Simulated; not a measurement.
# C₂H₇S+: the energy over two coordinates, part 2 of 2

Gaussian basis.

### 9 S2–C3–H8 = 94.6°, C1–S2–C3–H8 = 177.2°

The input, ccsdt-tzvpp/in.yaml:

```yaml
crystal:
  periodic: [false, false, false]
  atoms:
    - {symbol: C, position_ang: [-1.354513, 0.688328, -0.031474]}
    - {symbol: S, position_ang: [-0.446751, -0.855813, -0.109376]}
    - {symbol: C, position_ang: [1.070239, -0.522061, 0.786102]}
    - {symbol: H, position_ang: [-2.213380, 0.586221, -0.695650]}
    - {symbol: H, position_ang: [-0.723176, 1.525578, -0.322647]}
    - {symbol: H, position_ang: [-1.702073, 0.792916, 0.996727]}
    - {symbol: H, position_ang: [0.024406, -0.764230, -1.370976]}
    - {symbol: H, position_ang: [1.454733, -1.537694, 0.688367]}
    - {symbol: H, position_ang: [1.721433, 0.165422, 0.245245]}
    - {symbol: H, position_ang: [0.969474, -0.236060, 1.831285]}
basis:
  gaussian: {orbitals: def2-TZVPP}
total_charge: 1
correlation: {method: ccsd_t}
```

What it wrote, shortened:

```text
Functional definition: HF
  name "HF"
  cite "Fock, Z. Phys. 61, 126 (1930) doi:10.1007/BF01340294"
  parent pbe
[...]
1144 factors; integrals over basis functions are off by at most 1.2e-3 eV
[...]
mean field -12983.18482908 eV, -477.1232421498 hartree, gradient 7.9e-7 eV, S^2 0.000000; 0 other end points of the search recorded, 0 dependent functions left out
7 core orbitals not correlated: weight in the atoms' cores, before any rotation towards them, 1.000 or more for the frozen orbitals, at most 0.000 for the correlated occupied ones
reference -12983.18482908 eV, -477.1232421498 hartree; 10, 10 occupied and 185, 185 virtual orbitals, 1144 factors
second order -14.45126341 eV of doubles, -0.00000000 eV of singles
cycle   1  -15.28409962 eV  change   -8.3e-1 eV  update   7.6e-2
[...]
cycle   8  -15.72473363 eV  change   -8.6e-6 eV  update   2.4e-5
perturbative correction -0.61051163 eV, -0.0224358885 hartree
Total energy: -12999.52007434 eV, -477.7235513407 hartree
```

Run time: 24 s. Hardware: 4 threads, shared host; peak memory 2.5 GiB.

### 10 S2–C3–H8 = 106.6°, C1–S2–C3–H8 = 97.2°

The input, ccsdt-tzvpp/in.yaml:

```yaml
crystal:
  periodic: [false, false, false]
  atoms:
    - {symbol: C, position_ang: [-1.165297, 0.673799, -0.472942]}
    - {symbol: S, position_ang: [-0.223757, -0.850697, -0.410603]}
    - {symbol: C, position_ang: [1.070239, -0.522061, 0.786102]}
    - {symbol: H, position_ang: [-1.867951, 0.580000, -1.301608]}
    - {symbol: H, position_ang: [-0.508225, 1.531521, -0.603049]}
    - {symbol: H, position_ang: [-1.717654, 0.736449, 0.465093]}
    - {symbol: H, position_ang: [0.492430, -0.707047, -1.545703]}
    - {symbol: H, position_ang: [0.728104, -0.934056, 1.735892]}
    - {symbol: H, position_ang: [1.955555, -1.065076, 0.453593]}
    - {symbol: H, position_ang: [1.264369, 0.545850, 0.865094]}
basis:
  gaussian: {orbitals: def2-TZVPP}
total_charge: 1
correlation: {method: ccsd_t}
```

What it wrote, shortened:

```text
[... 4 set-up lines as earlier in the session ...]
[...]
1146 factors; integrals over basis functions are off by at most 1.1e-3 eV
[...]
mean field -12983.35674539 eV, -477.1295599578 hartree, gradient 7.4e-7 eV, S^2 0.000000; 0 other end points of the search recorded, 0 dependent functions left out
7 core orbitals not correlated: weight in the atoms' cores, before any rotation towards them, 1.000 or more for the frozen orbitals, at most 0.000 for the correlated occupied ones
reference -12983.35674539 eV, -477.1295599578 hartree; 10, 10 occupied and 185, 185 virtual orbitals, 1146 factors
second order -14.43098596 eV of doubles, -0.00000000 eV of singles
cycle   1  -15.26819440 eV  change   -8.4e-1 eV  update   7.5e-2
[...]
cycle   8  -15.70726603 eV  change   -8.3e-6 eV  update   2.4e-5
perturbative correction -0.60817530 eV, -0.0223500302 hartree
Total energy: -12999.67218673 eV, -477.7291413680 hartree
```

Wall time 22 s (4 threads, shared host); peak memory 2.5 GiB.

### 11 S2–C3–H8 = 106.6°, C1–S2–C3–H8 = 137.2°

Changes to ccsdt-tzvpp/in.yaml since step 10:

```diff
@@ -10,5 +10,5 @@
     - {symbol: H, position_ang: [0.492430, -0.707047, -1.545703]}
-    - {symbol: H, position_ang: [0.728104, -0.934056, 1.735892]}
-    - {symbol: H, position_ang: [1.955555, -1.065076, 0.453593]}
-    - {symbol: H, position_ang: [1.264369, 0.545850, 0.865094]}
+    - {symbol: H, position_ang: [1.149414, -1.411723, 1.411505]}
+    - {symbol: H, position_ang: [1.995836, -0.390329, 0.224739]}
+    - {symbol: H, position_ang: [0.835697, 0.359313, 1.379843]}
 basis:
```

What it wrote, shortened:

```text
[... 4 set-up lines as earlier in the session ...]
[...]
1146 factors; integrals over basis functions are off by at most 8.8e-4 eV
[...]
mean field -12983.28326317 eV, -477.1268595359 hartree, gradient 7.3e-7 eV, S^2 0.000000; 0 other end points of the search recorded, 0 dependent functions left out
7 core orbitals not correlated: weight in the atoms' cores, before any rotation towards them, 1.000 or more for the frozen orbitals, at most 0.000 for the correlated occupied ones
reference -12983.28326317 eV, -477.1268595359 hartree; 10, 10 occupied and 185, 185 virtual orbitals, 1146 factors
second order -14.43181993 eV of doubles, -0.00000000 eV of singles
cycle   1  -15.27129009 eV  change   -8.4e-1 eV  update   7.5e-2
[...]
cycle   8  -15.71096294 eV  change   -8.2e-6 eV  update   2.5e-5
perturbative correction -0.60790792 eV, -0.0223402039 hartree
Total energy: -12999.60213403 eV, -477.7265669787 hartree
```

Wall time 25 s (4 threads, shared host); peak memory 2.5 GiB.

### 12 S2–C3–H8 = 106.6°, C1–S2–C3–H8 = 177.2°

Changes to ccsdt-tzvpp/in.yaml since step 11:

```diff
@@ -10,5 +10,5 @@
     - {symbol: H, position_ang: [0.492430, -0.707047, -1.545703]}
-    - {symbol: H, position_ang: [1.149414, -1.411723, 1.411505]}
-    - {symbol: H, position_ang: [1.995836, -0.390329, 0.224739]}
-    - {symbol: H, position_ang: [0.835697, 0.359313, 1.379843]}
+    - {symbol: H, position_ang: [1.638874, -1.446391, 0.891773]}
+    - {symbol: H, position_ang: [1.710238, 0.250009, 0.357708]}
+    - {symbol: H, position_ang: [0.647995, -0.206301, 1.738133]}
 basis:
```

What it wrote, shortened:

```text
[... 4 set-up lines as earlier in the session ...]
[...]
1146 factors; integrals over basis functions are off by at most 9.9e-4 eV
[...]
mean field -12983.35934197 eV, -477.1296553803 hartree, gradient 7.5e-7 eV, S^2 0.000000; 0 other end points of the search recorded, 0 dependent functions left out
7 core orbitals not correlated: weight in the atoms' cores, before any rotation towards them, 1.000 or more for the frozen orbitals, at most 0.000 for the correlated occupied ones
reference -12983.35934197 eV, -477.1296553803 hartree; 10, 10 occupied and 185, 185 virtual orbitals, 1146 factors
second order -14.42584018 eV of doubles, -0.00000000 eV of singles
cycle   1  -15.26356036 eV  change   -8.4e-1 eV  update   7.5e-2
[...]
cycle   9  -15.70288116 eV  change    2.9e-6 eV  update   6.6e-6
perturbative correction -0.60743167 eV, -0.0223227023 hartree
Total energy: -12999.66965480 eV, -477.7290483215 hartree
```

Run time: 26 s. Hardware: 4 threads, shared host; peak memory 2.5 GiB.

### 13 S2–C3–H8 = 118.6°, C1–S2–C3–H8 = 97.2°

The input, ccsdt-tzvpp/in.yaml:

```yaml
crystal:
  periodic: [false, false, false]
  atoms:
    - {symbol: C, position_ang: [-0.889733, 0.677948, -0.866587]}
    - {symbol: S, position_ang: [0.055791, -0.831218, -0.659529]}
    - {symbol: C, position_ang: [1.070239, -0.522061, 0.786102]}
    - {symbol: H, position_ang: [-1.406160, 0.600894, -1.823966]}
    - {symbol: H, position_ang: [-0.240816, 1.550961, -0.833220]}
    - {symbol: H, position_ang: [-1.623124, 0.698278, -0.059954]}
    - {symbol: H, position_ang: [0.984733, -0.635693, -1.619137]}
    - {symbol: H, position_ang: [0.728963, -0.894201, 1.752508]}
    - {symbol: H, position_ang: [1.995089, -1.028971, 0.508782]}
    - {symbol: H, position_ang: [1.197416, 0.558665, 0.800813]}
basis:
  gaussian: {orbitals: def2-TZVPP}
total_charge: 1
correlation: {method: ccsd_t}
```

What it wrote, shortened:

```text
[... 4 set-up lines as earlier in the session ...]
[...]
1146 factors; integrals over basis functions are off by at most 1.1e-3 eV
[...]
mean field -12983.21715733 eV, -477.1244301914 hartree, gradient 8.1e-7 eV, S^2 0.000000; 0 other end points of the search recorded, 0 dependent functions left out
7 core orbitals not correlated: weight in the atoms' cores, before any rotation towards them, 1.000 or more for the frozen orbitals, at most 0.000 for the correlated occupied ones
reference -12983.21715733 eV, -477.1244301914 hartree; 10, 10 occupied and 185, 185 virtual orbitals, 1146 factors
second order -14.44076501 eV of doubles, -0.00000000 eV of singles
cycle   1  -15.27773976 eV  change   -8.4e-1 eV  update   7.5e-2
[...]
cycle   9  -15.71759321 eV  change    3.3e-6 eV  update   6.9e-6
perturbative correction -0.60962450 eV, -0.0224032870 hartree
Total energy: -12999.54437504 eV, -477.7244443749 hartree
```

Wall time 23 s (4 threads, shared host); peak memory 2.5 GiB.

### 14 S2–C3–H8 = 118.6°, C1–S2–C3–H8 = 137.2°

Changes to ccsdt-tzvpp/in.yaml since step 13:

```diff
@@ -10,5 +10,5 @@
     - {symbol: H, position_ang: [0.984733, -0.635693, -1.619137]}
-    - {symbol: H, position_ang: [0.728963, -0.894201, 1.752508]}
-    - {symbol: H, position_ang: [1.995089, -1.028971, 0.508782]}
-    - {symbol: H, position_ang: [1.197416, 0.558665, 0.800813]}
+    - {symbol: H, position_ang: [1.177887, -1.314436, 1.527352]}
+    - {symbol: H, position_ang: [2.038801, -0.321620, 0.326837]}
+    - {symbol: H, position_ang: [0.644936, 0.377285, 1.227296]}
 basis:
```

What it wrote, shortened:

```text
[... 4 set-up lines as earlier in the session ...]
[...]
1146 factors; integrals over basis functions are off by at most 8.8e-4 eV
[...]
mean field -12983.14188758 eV, -477.1216640787 hartree, gradient 7.5e-7 eV, S^2 0.000000; 0 other end points of the search recorded, 0 dependent functions left out
7 core orbitals not correlated: weight in the atoms' cores, before any rotation towards them, 1.000 or more for the frozen orbitals, at most 0.000 for the correlated occupied ones
reference -12983.14188758 eV, -477.1216640787 hartree; 10, 10 occupied and 185, 185 virtual orbitals, 1146 factors
second order -14.44308122 eV of doubles, -0.00000000 eV of singles
cycle   1  -15.28173943 eV  change   -8.4e-1 eV  update   7.5e-2
[...]
cycle   9  -15.72202339 eV  change    3.3e-6 eV  update   7.3e-6
perturbative correction -0.60962812 eV, -0.0224034203 hartree
Total energy: -12999.47353908 eV, -477.7218412017 hartree
```

Wall time 26 s (4 threads, shared host); peak memory 2.5 GiB.

### 15 S2–C3–H8 = 118.6°, C1–S2–C3–H8 = 177.2°

Changes to ccsdt-tzvpp/in.yaml since step 14:

```diff
@@ -10,5 +10,5 @@
     - {symbol: H, position_ang: [0.984733, -0.635693, -1.619137]}
-    - {symbol: H, position_ang: [1.177887, -1.314436, 1.527352]}
-    - {symbol: H, position_ang: [2.038801, -0.321620, 0.326837]}
-    - {symbol: H, position_ang: [0.644936, 0.377285, 1.227296]}
+    - {symbol: H, position_ang: [1.714627, -1.321797, 1.152277]}
+    - {symbol: H, position_ang: [1.685512, 0.309070, 0.439874]}
+    - {symbol: H, position_ang: [0.362989, -0.203110, 1.549270]}
 basis:
```

What it wrote, shortened:

```text
[... 4 set-up lines as earlier in the session ...]
[...]
1147 factors; integrals over basis functions are off by at most 9.0e-4 eV
[...]
mean field -12983.22357677 eV, -477.1246661011 hartree, gradient 7.6e-7 eV, S^2 0.000000; 0 other end points of the search recorded, 0 dependent functions left out
7 core orbitals not correlated: weight in the atoms' cores, before any rotation towards them, 1.000 or more for the frozen orbitals, at most 0.000 for the correlated occupied ones
reference -12983.22357677 eV, -477.1246661011 hartree; 10, 10 occupied and 185, 185 virtual orbitals, 1147 factors
second order -14.44015924 eV of doubles, -0.00000000 eV of singles
cycle   1  -15.27623910 eV  change   -8.4e-1 eV  update   7.6e-2
[...]
cycle   9  -15.71650905 eV  change    3.0e-6 eV  update   7.3e-6
perturbative correction -0.60953917 eV, -0.0224001512 hartree
Total energy: -12999.54962498 eV, -477.7246373068 hartree
```

Run time: 24 s. Hardware: 4 threads, shared host; peak memory 2.5 GiB.

### 16 S2–C3–H8 = 130.6°, C1–S2–C3–H8 = 97.2°

The input, ccsdt-tzvpp/in.yaml:

```yaml
crystal:
  periodic: [false, false, false]
  atoms:
    - {symbol: C, position_ang: [-0.539866, 0.700594, -1.195204]}
    - {symbol: S, position_ang: [0.379675, -0.798227, -0.845273]}
    - {symbol: C, position_ang: [1.070239, -0.522061, 0.786102]}
    - {symbol: H, position_ang: [-0.848189, 0.647989, -2.239894]}
    - {symbol: H, position_ang: [0.067364, 1.583048, -1.003100]}
    - {symbol: H, position_ang: [-1.422615, 0.680071, -0.555464]}
    - {symbol: H, position_ang: [1.479799, -0.553288, -1.588069]}
    - {symbol: H, position_ang: [0.718176, -0.838111, 1.768477]}
    - {symbol: H, position_ang: [2.024679, -1.003759, 0.571104]}
    - {symbol: H, position_ang: [1.148052, 0.561631, 0.723528]}
basis:
  gaussian: {orbitals: def2-TZVPP}
total_charge: 1
correlation: {method: ccsd_t}
```

What it wrote, shortened:

```text
[... 4 set-up lines as earlier in the session ...]
[...]
1145 factors; integrals over basis functions are off by at most 1.1e-3 eV
[...]
mean field -12982.77122415 eV, -477.1080424490 hartree, gradient 9.4e-7 eV, S^2 0.000000; 0 other end points of the search recorded, 0 dependent functions left out
7 core orbitals not correlated: weight in the atoms' cores, before any rotation towards them, 1.000 or more for the frozen orbitals, at most 0.000 for the correlated occupied ones
reference -12982.77122415 eV, -477.1080424490 hartree; 10, 10 occupied and 185, 185 virtual orbitals, 1145 factors
second order -14.48652362 eV of doubles, -0.00000000 eV of singles
cycle   1  -15.31755372 eV  change   -8.3e-1 eV  update   7.6e-2
[...]
cycle   9  -15.76067847 eV  change    3.4e-6 eV  update   8.0e-6
perturbative correction -0.61583260 eV, -0.0226314305 hartree
Total energy: -12999.14773521 eV, -477.7098681303 hartree
```

Wall time 22 s (4 threads, shared host); peak memory 2.5 GiB.

### 17 S2–C3–H8 = 130.6°, C1–S2–C3–H8 = 137.2°

Changes to ccsdt-tzvpp/in.yaml since step 16:

```diff
@@ -10,5 +10,5 @@
     - {symbol: H, position_ang: [1.479799, -0.553288, -1.588069]}
-    - {symbol: H, position_ang: [0.718176, -0.838111, 1.768477]}
-    - {symbol: H, position_ang: [2.024679, -1.003759, 0.571104]}
-    - {symbol: H, position_ang: [1.148052, 0.561631, 0.723528]}
+    - {symbol: H, position_ang: [1.146599, -1.187726, 1.646309]}
+    - {symbol: H, position_ang: [2.070640, -0.276083, 0.428465]}
+    - {symbol: H, position_ang: [0.502440, 0.374142, 1.028556]}
 basis:
```

What it wrote, shortened:

```text
[... 4 set-up lines as earlier in the session ...]
[...]
1145 factors; integrals over basis functions are off by at most 1.1e-3 eV
[...]
mean field -12982.68349438 eV, -477.1048184397 hartree, gradient 8.3e-7 eV, S^2 0.000000; 0 other end points of the search recorded, 0 dependent functions left out
7 core orbitals not correlated: weight in the atoms' cores, before any rotation towards them, 1.000 or more for the frozen orbitals, at most 0.000 for the correlated occupied ones
reference -12982.68349438 eV, -477.1048184397 hartree; 10, 10 occupied and 185, 185 virtual orbitals, 1145 factors
second order -14.49167905 eV of doubles, -0.00000000 eV of singles
cycle   1  -15.32369513 eV  change   -8.3e-1 eV  update   7.6e-2
[...]
cycle   9  -15.76712703 eV  change    3.6e-6 eV  update   8.7e-6
perturbative correction -0.61627922 eV, -0.0226478436 hartree
Total energy: -12999.06690064 eV, -477.7068975144 hartree
```

Run time: 22 s. Hardware: 4 threads, shared host; peak memory 2.5 GiB.

### 18 S2–C3–H8 = 130.6°, C1–S2–C3–H8 = 177.2°

Changes to ccsdt-tzvpp/in.yaml since step 17:

```diff
@@ -10,5 +10,5 @@
     - {symbol: H, position_ang: [1.479799, -0.553288, -1.588069]}
-    - {symbol: H, position_ang: [1.146599, -1.187726, 1.646309]}
-    - {symbol: H, position_ang: [2.070640, -0.276083, 0.428465]}
-    - {symbol: H, position_ang: [0.502440, 0.374142, 1.028556]}
+    - {symbol: H, position_ang: [1.667175, -1.174727, 1.423748]}
+    - {symbol: H, position_ang: [1.666128, 0.343545, 0.494802]}
+    - {symbol: H, position_ang: [0.147732, -0.222604, 1.279724]}
 basis:
```

What it wrote, shortened:

```text
[... 4 set-up lines as earlier in the session ...]
[...]
1146 factors; integrals over basis functions are off by at most 9.3e-4 eV
[...]
mean field -12982.78883292 eV, -477.1086895595 hartree, gradient 8.4e-7 eV, S^2 0.000000; 0 other end points of the search recorded, 0 dependent functions left out
7 core orbitals not correlated: weight in the atoms' cores, before any rotation towards them, 1.000 or more for the frozen orbitals, at most 0.000 for the correlated occupied ones
reference -12982.78883292 eV, -477.1086895595 hartree; 10, 10 occupied and 185, 185 virtual orbitals, 1146 factors
second order -14.49053841 eV of doubles, -0.00000000 eV of singles
cycle   1  -15.31907301 eV  change   -8.3e-1 eV  update   7.6e-2
[...]
cycle   9  -15.76274711 eV  change    3.3e-6 eV  update   9.0e-6
perturbative correction -0.61645741 eV, -0.0226543921 hartree
Total energy: -12999.16803744 eV, -477.7106142234 hartree
```

Run time: 24 s. Hardware: 4 threads, shared host; peak memory 2.5 GiB.

### 19 The surface

CCSD(T) less its value at the minimum (kJ/mol); rows: angle S2–C3–H8, columns: dihedral angle C1–S2–C3–H8.

```tsv
° / °	97.2	137.2	177.2
82.6	63.3	72.6	61.4
94.6	18.1	25.7	18.1
106.6	3.4	10.2	3.6
118.6	15.7	22.6	15.2
130.6	54.0	61.8	52.0
```

r2SCAN-D4 less CCSD(T), both from the minimum (kJ/mol); rows: angle S2–C3–H8, columns: dihedral angle C1–S2–C3–H8.

```tsv
° / °	97.2	137.2	177.2
82.6	-0.9	-0.7	-0.9
94.6	0.0	0.2	0.0
106.6	0.2	0.4	0.2
118.6	0.3	0.5	0.2
130.6	0.1	0.3	-0.2
```

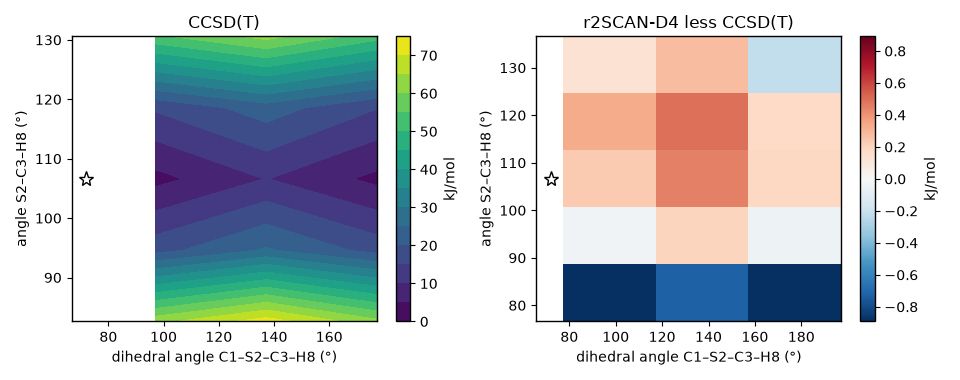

The CCSD(T) surface and one method's error on it; the star marks the minimum.

What each level costs and misses (shared host):

```tsv
method	RMS deviation from CCSD(T) (kJ/mol)	mean time a point
PBE-D4	2.2	1.6 s
r2SCAN-D4	0.4	2.6 s
PBE0-D4	0.8	1.9 s
Hartree-Fock	5.5	part of the CCSD(T) run
MP2	0.4	part of the CCSD(T) run
CCSD	0.7	part of the CCSD(T) run
CCSD(T)	0	24 s
```

The best functional, r2SCAN-D4, misses by 0.4 kJ/mol and takes 2.6 s a point, against 24 s for CCSD(T).

### 20 Outcome

The summary covers parts 1 to 2.

```
                  quantity                                                                               value
                    points                                                                                  15
lowest grid point, CCSD(T)                                                       3.4 kJ/mol at 106.6 °, 97.2 °
        highest grid point                                                                         72.6 kJ/mol
RMS deviation from CCSD(T)  PBE-D4 2.2, r2SCAN-D4 0.4, PBE0-D4 0.8, Hartree-Fock 5.5, MP2 0.4, CCSD 0.7 kJ/mol
     largest T1 diagnostic                                                                               0.010
```

What this shows: Over the grid MP2 stays nearest to CCSD(T) and Hartree-Fock strays most.
